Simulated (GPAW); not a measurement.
# KCl (Pm-3m): G0W0 on several meshes in GPAW

How does the mesh move the gap of KCl (Pm-3m)?

Method: LDA and many-body steps on it, plane waves, in GPAW 26.7.0.

## Step 1: The structure

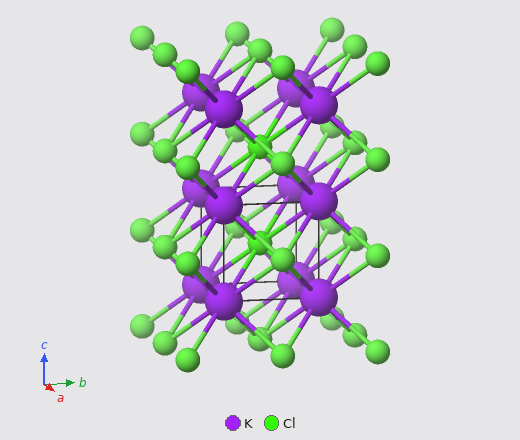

The starting structure, seen slightly off an axis (potassium purple, chlorine green). 1×1×2 cells are drawn. Some periodic images of atoms are drawn too.

Structure file:

```xyz
2
Lattice="3.8392 0.0000 0.0000 0.0000 3.8392 0.0000 0.0000 0.0000 3.8392" Properties=species:S:1:pos:R:3 pbc="T T T"
K     0.0000    0.0000    0.0000
Cl    1.9196    1.9196    1.9196
```

The cell and positions are those that the Materials Project relaxed with its own functionals (PBE, PBE+U or r2SCAN), kept fixed. This is not the form that KCl usually takes at ambient conditions.

## Step 2: Empty states on the mesh, 4×4×4 mesh, 373 bands

This step: GPAW 26.7.0; DFT, LDA, plane waves, PAW.

The sums over transitions need many empty states on a uniform mesh; this step solves for them.

run.py

```python
import json
import numpy as np
from gpaw.mpi import world
from gpaw import GPAW

calc = GPAW('gs.gpw').fixed_density(kpts={'size': (4, 4, 4), 'gamma': True},
    parallel={'domain': 1, 'band': 1},
    txt='nscf.txt')
calc.diagonalize_full_hamiltonian(nbands=373)
calc.write('full.gpw', mode='all')
res = {}
kpts = calc.get_ibz_k_points()
res['kpts'] = kpts
res['eigenvalues'] = [calc.get_eigenvalues(kpt=k) for k in range(len(kpts))]
res['n_electrons'] = calc.get_number_of_electrons()

if world.rank == 0:
    with open('result.json', 'w') as f:
        json.dump(res, f, default=lambda x: x.tolist())
```

Run with:

```console
mpirun -n 4 gpaw python run.py
```

Numbers of over 12 decimals in the logs are rounded to 6 here.

Log:

```text
Diagonalizing LCAO Hamiltonian
Converting LCAO to pw mode
convergence criteria:
- Maximum integral of absolute [eigenst]ate change: 4e-08 eV^2 / valence electron
maximum number of iterations: 100

SCF iterations
|iter     |     time |      energy | eigst |  dens |
|iter:   1|  |             | +1.56 |       |
|iter:   2|  |             | +0.68 |       |
|iter:   3|  |             | -0.01 |       |
[...]
|iter:  12|  |             | -6.64 |       |
|iter:  13|  |             | -7.26 |       |
|iter:  14|  |             | -7.54c|       |
SCF steps: 14
  __  _  _
 | _ |_)|_||  |
 |__||  | ||/\| - 26.7.0

Input parameters:
  mode=PW(ecut=450.000000),
  convergence={'density': 1e-06, 'bands': -3},
  gpts=array([20, 20, 20]),
  kpts=MonkhorstPack(size=(4, 4, 4), gamma=True),
  maxiter=100,
  nbands=15,
  occupations=Occupations(name='fermi-dirac', width=0.001, fixmagmom=False),
  parallel={'domain': 1, 'band': 1},
  xc=XC(name='LDA')
Matrix size: 1245x1245
# Writing to full.gpw (mode='all')
  [... matrices ...]

timing:  # [seconds]
  Total: 7.166  # ━━━━━━━━━━━━━━━━━━━━━━━━━━━━━━━━━━━━━━━━━━━━━━━━━━━━━━━━━━━
```

Wall time 11 s (4 MPI ranks of Arm Neoverse V1, shared host); peak memory 1.1 GiB.

Numbers from this step:

```
gap                                                           : 4.368 eV
k of the valence top                                          : 0.5, 0.5, 0
k of the conduction bottom                                    : 0, 0, 0
least direct gap                                              : 4.581 eV
k points computed                                             : 10
lowest point of the top converged band, above the valence top : 192.6978 eV
```

On this mesh the gap is 4.368 eV.

## Step 3: 4×4×4

Now the one-shot GW correction: screening in the RPA, then the self-energy of the levels asked for.

This step: G0W0 on LDA, plane waves, PAW.

run.py

```python
import json
import numpy as np
from gpaw.mpi import world
from gpaw.response.g0w0 import G0W0

gw = G0W0('full.gpw',
    filename='gw',
    kpts=[0, 7],
    bands=(6, 10),
    ecut=60,
    nbands=59,
    integrate_gamma='WS',
    ppa=True)
gw.calculate()
res = {mode: {k: v for k, v in r.items() if k != 'sigma_eskwn'}
       for mode, r in gw.all_results.items()}

if world.rank == 0:
    with open('result.json', 'w') as f:
        json.dump(res, f, default=lambda x: x.tolist())
```

Run with:

```console
mpirun -n 4 gpaw python run.py
```

Log:

```text
Using integrator: PointIntegrator
FrequencyGridDescriptor(from 0.000+0.000j to 0.000+27.211j eV, 2 points)
Nonperiodic BCs:  [False False False]
Using integrator: PointIntegrator
FrequencyGridDescriptor(from 0.000+0.000j to 0.000+27.211j eV, 2 points)
Nonperiodic BCs:  [False False False]
  ___  _ _ _
 |   || | | |
 | | || | | |
 |__ ||_____|
 |___|

BZ k-points: Symmetries present (total): 48

  [... matrices ...]
64 k-points: 4 x 4 x 4 Monkhorst-Pack grid + [1/8,1/8,1/8]
10 k-points in the irreducible part of the Brillouin zone
       k-points in crystal coordinates                weights
   0:     0.00000000    0.00000000    0.00000000          1/64
   1:     0.25000000    0.00000000    0.00000000          6/64
   2:     0.25000000    0.25000000    0.00000000         12/64
   3:     0.25000000    0.25000000    0.25000000          8/64
   4:     0.50000000    0.00000000    0.00000000          3/64
   5:     0.50000000    0.25000000    0.00000000         12/64
   6:     0.50000000    0.25000000    0.25000000         12/64
   7:     0.50000000    0.50000000    0.00000000          3/64
   8:     0.50000000    0.50000000    0.25000000          6/64
   9:     0.50000000    0.50000000    0.50000000          1/64

Distributing spins, k-points and bands (1 x 2 x 4) over 4 processes
Number of blocks: 1

Quasi particle states:
k-points (IBZ indices): [0, 7]
Band range: (6, 10)
  [... matrices ...]
Computational parameters:
Plane wave cut-off: 60 eV
Number of bands: 59
Coulomb cutoff: None
Broadening: 0.1 eV

fxc modes: GW
Kernel: RPA
Using Godby-Needs plasmon-pole approximation:
  Fitting energy: i*E0, E0 = 1.000 Hartree
Summing all q:

Calculating screened Coulomb potential
No Coulomb truncation
FrequencyGridDescriptor(from 0.000+0.000j to 0.000+27.211j eV, 2 points)
Removing empty qpoint cache files...

Calculating chi0 body with:
    Ground state adapter containing:
    Number of spins: 1
    Number of kpoints: 64
    Number of irreducible kpoints: 10
    Number of completely occupied states: 8
    Number of partially occupied states: 8
    Occupied states memory: 0.9765625 M / cpu

    Linear response parametrization:
    q_c: [0.0, 0.0, 0.0]
    Number of frequency points: 2
    Planewave cutoff: 60.0
    Number of bands: 59
    Number of planewaves: 57
    Broadening (eta): 1e-06
    comm.size: 4
    kncomm.size: 4
    blockcomm.size: 1

    Memory estimate of potentially large arrays:
        chi0_wGG: 0.099152 M / cpu
Integrating chi0 body.

Symmetries of q_c:
    Direct symmetries (Uq -> q): 48
    Indirect symmetries (TUq -> q): 0
In total 48 allowed symmetries.

  [... matrices ...]
10 groups of equivalent kpoints. 84.375% reduction.

Integral kind: response function
Integrating chi0 head and wings.

Symmetries of q_c:
    Direct symmetries (Uq -> q): 48
    Indirect symmetries (TUq -> q): 0
In total 48 allowed symmetries.

  [... matrices ...]
10 groups of equivalent kpoints. 84.375% reduction.

Integral kind: response function wings

Calculating chi0 body with:
    Ground state adapter containing:
    Number of spins: 1
    Number of kpoints: 64
    Number of irreducible kpoints: 10
    Number of completely occupied states: 8
    Number of partially occupied states: 8
    Occupied states memory: 0.9765625 M / cpu

    Linear response parametrization:
[... the further q-points ...]

Results:
f:      Occupation numbers
eps:     KS-eigenvalues [eV]
vxc:     KS vxc [eV]
exx:     Exact exchange [eV]
sigma:   Self-energies [eV]
dsigma:  Self-energy derivatives
Z:       Renormalization factors
qp:      QP-energies [eV]

k-point 0 (0): (0.000, 0.000, 0.000)                GW
band       f     eps     vxc     exx   sigma  dsigma       Z      qp
                                                                   GW
   6   1.000   0.358 -16.538 -20.711   2.503  -0.230   0.813  -1.000
   7   1.000   0.358 -16.538 -20.711   2.503  -0.230   0.813  -1.000
   8   0.000   4.939  -9.750  -5.182  -3.052  -0.151   0.869   6.255
   9   0.000   6.811  -9.279  -4.074  -3.003  -0.150   0.870   8.725

k-point 1 (7): (0.500, 0.500, 0.000)                GW
band       f     eps     vxc     exx   sigma  dsigma       Z      qp
                                                                   GW
   6   1.000  -0.667 -15.287 -19.790   2.596  -0.237   0.808  -2.208
   7   1.000   0.571 -16.798 -20.921   2.496  -0.229   0.813  -0.753
   8   0.000   6.379  -8.999  -4.063  -3.037  -0.149   0.871   8.032
   9   0.000   7.536 -10.411  -5.004  -3.073  -0.154   0.867   9.559
```

Elapsed: 12 s, on 4 MPI ranks; peak memory 0.94 GiB; 46 s of CPU time.

Numbers from this step:

```yaml
g0w0_gap_on_the_points_computed: 7.008 eV
least_direct_g0w0_gap_on_the_computed_points: 7.255 eV
z_at_the_valence_top: 0.8134
z_at_the_conduction_bottom: 0.8686
starting_gap_on_the_mesh: 4.368 eV
k_of_the_valence_top: 0.5, 0.5, 0
k_of_the_conduction_bottom: 0, 0, 0
```

The gap on the mesh goes from 4.37 eV to 7.01 eV, a correction of +2.64 eV.

## Step 4: Empty states on the mesh, 6×6×6 mesh, 69 bands

This step: DFT, LDA, plane waves, PAW.

run.py

```python
import json
import numpy as np
from gpaw.mpi import world
from gpaw import GPAW

calc = GPAW('gs.gpw').fixed_density(kpts={'size': (6, 6, 6), 'gamma': True},
    nbands=80,
    convergence={'bands': 69},
    txt='nscf.txt')
calc.write('full.gpw', mode='all')
res = {}
kpts = calc.get_ibz_k_points()
res['kpts'] = kpts
res['eigenvalues'] = [calc.get_eigenvalues(kpt=k) for k in range(len(kpts))]
res['n_electrons'] = calc.get_number_of_electrons()

if world.rank == 0:
    with open('result.json', 'w') as f:
        json.dump(res, f, default=lambda x: x.tolist())
```

Run with:

```console
mpirun -n 4 gpaw python run.py
```

Log:

```text
Diagonalizing LCAO Hamiltonian
Converting LCAO to pw mode
convergence criteria:
- Maximum integral of absolute [eigenst]ate change: 4e-08 eV^2 / valence electron
maximum number of iterations: 100

SCF iterations
|iter     |     time |      energy | eigst |  dens |
|iter:   1|  |             | +4.06 |       |
|iter:   2|  |             | +2.83 |       |
|iter:   3|  |             | +1.62 |       |
[...]
|iter:  12|  |             | -6.50 |       |
|iter:  13|  |             | -7.26 |       |
|iter:  14|  |             | -7.67c|       |
SCF steps: 14
  __  _  _
 | _ |_)|_||  |
 |__||  | ||/\| - 26.7.0

Input parameters:
  mode=PW(ecut=450.000000),
  convergence={'bands': 69},
  gpts=array([20, 20, 20]),
  kpts=MonkhorstPack(size=(6, 6, 6), gamma=True),
  maxiter=100,
  nbands=80,
  occupations=Occupations(name='fermi-dirac', width=0.001, fixmagmom=False),
  parallel={},
  xc=XC(name='LDA')
# Writing to full.gpw (mode='all')
  [... matrices ...]

timing:  # [seconds]
  Total: 0.044  # ━━━━━━━━━━━━━━━━━━━━━━━━━━━━━━━━━━━━━━━━━━━━━━━━━━━━━━━━━━━
```

Wall time 13 s (4 MPI ranks); peak memory 0.65 GiB.

Numbers from this step:

- gap: 4.368 eV
- k of the valence top: 0.5, 0.5, 0
- k of the conduction bottom: 0, 0, 0
- least direct gap: 4.581 eV
- k points computed: 20
- lowest point of the top converged band, above the valence top: 53.6496 eV

On this mesh the gap is 4.368 eV.

## Step 5: 6×6×6

This step: G0W0 on LDA, plane waves, PAW.

run.py

```python
import json
import numpy as np
from gpaw.mpi import world
from gpaw.response.g0w0 import G0W0

gw = G0W0('full.gpw',
    filename='gw',
    kpts=[0, 16],
    bands=(6, 10),
    ecut=60,
    nbands=59,
    integrate_gamma='WS',
    ppa=True)
gw.calculate()
res = {mode: {k: v for k, v in r.items() if k != 'sigma_eskwn'}
       for mode, r in gw.all_results.items()}

if world.rank == 0:
    with open('result.json', 'w') as f:
        json.dump(res, f, default=lambda x: x.tolist())
```

Run with:

```console
mpirun -n 4 gpaw python run.py
```

Log:

```text
Using integrator: PointIntegrator
FrequencyGridDescriptor(from 0.000+0.000j to 0.000+27.211j eV, 2 points)
Nonperiodic BCs:  [False False False]
Using integrator: PointIntegrator
FrequencyGridDescriptor(from 0.000+0.000j to 0.000+27.211j eV, 2 points)
Nonperiodic BCs:  [False False False]
  ___  _ _ _
 |   || | | |
 | | || | | |
 |__ ||_____|
 |___|

BZ k-points: Symmetries present (total): 48

  [... matrices ...]
216 k-points: 6 x 6 x 6 Monkhorst-Pack grid + [1/12,1/12,1/12]
20 k-points in the irreducible part of the Brillouin zone
       k-points in crystal coordinates                weights
   0:     0.00000000    0.00000000    0.00000000          1/216
   1:     0.16666667    0.00000000    0.00000000          6/216
   2:     0.16666667    0.16666667    0.00000000         12/216
[...]
9:     0.33333333    0.33333333    0.33333333          8/216
          ...
  19:     0.50000000    0.50000000    0.50000000          1/216

Distributing spins, k-points and bands (1 x 2 x 4) over 4 processes
Number of blocks: 1

Quasi particle states:
k-points (IBZ indices): [0, 16]
Band range: (6, 10)
  [... matrices ...]
Computational parameters:
Plane wave cut-off: 60 eV
Number of bands: 59
Coulomb cutoff: None
Broadening: 0.1 eV

fxc modes: GW
Kernel: RPA
Using Godby-Needs plasmon-pole approximation:
  Fitting energy: i*E0, E0 = 1.000 Hartree
Summing all q:

Calculating screened Coulomb potential
No Coulomb truncation
FrequencyGridDescriptor(from 0.000+0.000j to 0.000+27.211j eV, 2 points)
Removing empty qpoint cache files...

Calculating chi0 body with:
    Ground state adapter containing:
    Number of spins: 1
    Number of kpoints: 216
    Number of irreducible kpoints: 20
    Number of completely occupied states: 8
[...]
q_c: [1.3877787807814457e-17, 1.3877787807814457e-17, 1.3877787807814457e-17]
    Number of frequency points: 2
    Planewave cutoff: 60.0
    Number of bands: 59
    Number of planewaves: 57
    Broadening (eta): 1e-06
    comm.size: 4
    kncomm.size: 4
    blockcomm.size: 1

    Memory estimate of potentially large arrays:
        chi0_wGG: 0.099152 M / cpu
Integrating chi0 body.

Symmetries of q_c:
    Direct symmetries (Uq -> q): 48
    Indirect symmetries (TUq -> q): 0
In total 48 allowed symmetries.

  [... matrices ...]
20 groups of equivalent kpoints. 90.740741% reduction.

Integral kind: response function
Integrating chi0 head and wings.

Symmetries of q_c:
    Direct symmetries (Uq -> q): 48
    Indirect symmetries (TUq -> q): 0
In total 48 allowed symmetries.

  [... matrices ...]
20 groups of equivalent kpoints. 90.740741% reduction.

Integral kind: response function wings

Calculating chi0 body with:
    Ground state adapter containing:
    Number of spins: 1
    Number of kpoints: 216
    Number of irreducible kpoints: 20
    Number of completely occupied states: 8
    Number of partially occupied states: 8
[... the further q-points ...]

Results:
f:      Occupation numbers
eps:     KS-eigenvalues [eV]
vxc:     KS vxc [eV]
exx:     Exact exchange [eV]
sigma:   Self-energies [eV]
dsigma:  Self-energy derivatives
Z:       Renormalization factors
qp:      QP-energies [eV]

k-point 0 (0): (0.000, 0.000, 0.000)                GW
band       f     eps     vxc     exx   sigma  dsigma       Z      qp
                                                                   GW
   6   1.000   0.358 -16.538 -20.695   2.501  -0.232   0.812  -0.986
   7   1.000   0.358 -16.538 -20.695   2.501  -0.232   0.812  -0.986
   8   0.000   4.939  -9.750  -5.205  -3.038  -0.151   0.869   6.248
[...]
k-point 1 (16): (0.500, 0.500, 0.000)                GW
band       f     eps     vxc     exx   sigma  dsigma       Z      qp
                                                                   GW
[...]
8   0.000   6.379  -8.999  -4.066  -3.034  -0.148   0.871   8.033
   9   0.000   7.536 -10.411  -5.011  -3.067  -0.154   0.867   9.558
```

It took 34 s on 4 MPI ranks; peak memory 1.2 GiB; 2.3 min of CPU time.

This step gave:

| Property | Result |
| --- | --- |
| G0W0 gap on the points computed | 6.988 eV |
| least direct G0W0 gap on the computed points | 7.234 eV |
| Z at the valence top | 0.8119 |
| Z at the conduction bottom | 0.8690 |
| starting gap on the mesh | 4.368 eV |
| k of the valence top | 0.5, 0.5, 0 |
| k of the conduction bottom | 0, 0, 0 |

Against G0W0 in GPAW (4×4×4 mesh, 59 bands, screening to 60 eV, Godby-Needs plasmon pole), the gap moves by −0.020 eV.

## Step 6: The runs together

Times are wall times on 4 MPI ranks of Arm Neoverse V1, shared host, good to a factor of about two.

```tsv
run	mesh	bands	screening cutoff (eV)	DFT gap (eV)	gap on the mesh (eV)	direct (eV)	time
4×4×4	4×4×4	59	60	4.368	7.008	7.255	12 s
6×6×6	6×6×6	59	60	4.368	6.988	7.234	34 s
```

## Step 7: What came out

* 4×4×4: 7.008 eV
* 6×6×6: 6.988 eV
* known limits: not at the basis limit; coarse k mesh

In words: 6×6×6: −0.020 eV against 4×4×4. Bands and cutoff are finite, so the gap is not at the basis limit. The miss can reach some tenths of an eV and take either sign; the mesh is an error of its own. These stock PAW sets were not made for GW. In the G0W0 runs levels were corrected at 2 k points alone, so a gap called «on the mesh» is the least over those, and an edge elsewhere would be missed. The 4×4×4 mesh is coarse for this cell, which bears on the long-range parts of exchange and screening.

[Paths, hosts, dates, memory and timing lines, banners, echoed tables and standing remarks are left out of the program output.]

[Logs are printed without paths, hosts, clocks, repeated set-up lines and the standing remarks that a program may print on its own settings, such as how far it seeks lower states.]

[Runs of the session that timed out or met a known fault of the program may be left out.]

[Hosts, paths, dates, database ids (printed as entryN), source tags and the programs' standing remarks are cut or masked in the printed files.]
